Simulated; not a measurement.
# The band structure of AgCl

Chlorargyrite (AgCl), cubic, space group Fm3̄m (No. 225), with a = 5.549 Å. The plot shows bands taken from a PBE calculation with spin–orbit coupling by the program (a plane-wave cutoff of 420 eV and 8 × 8 × 8 k-points). Dots are the computed points. Zero is the top of the valence band.

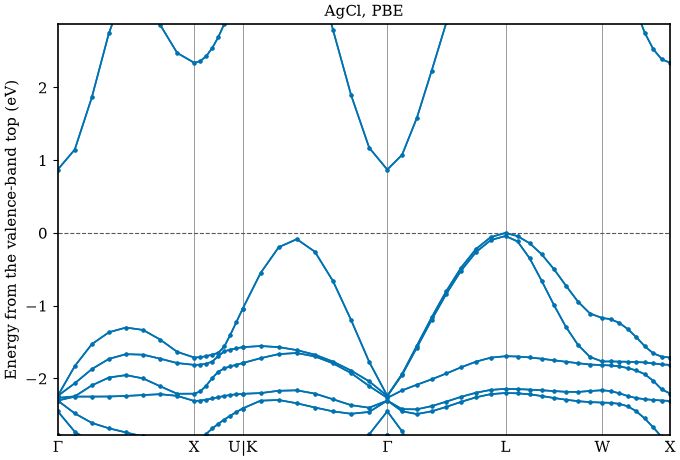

Along this path the valence-band top lies at L and the conduction-band bottom at Γ. That makes an indirect gap of 0.87 eV. Vertical transitions start at 2.94 eV, between Γ and K (about 12 % of the way from Γ). Gaps from PBE tend to fall short of measured ones, often by a third or more.

| point | highest filled (eV) | lowest empty (eV) | difference (eV) |
| --- | --- | --- | --- |
| Γ | −2.24 | 0.87 | 3.11 |
| X | −1.71 | 2.34 | 4.05 |
| U | −1.05 | 3.56 | 4.61 |
| K | −1.05 | 3.56 | 4.61 |
| L | 0.00 | 4.19 | 4.19 |
| W | −1.17 | 4.15 | 5.32 |

Some of these levels lie outside the frame of the plot.

Measured cost of the runs behind these results (PBE, spin-orbit, AgCl, 2 atoms, k-mesh 8×8×8, cutoff 420 eV), all on 4 threads of Arm Neoverse V1, shared host:

| run | dense mesh | wall time |
| --- | --- | --- |
| SCF | – | 2.6 s |
| SCF, dense-mesh levels and bands, from a saved state | 14×14×14 | 14 s |
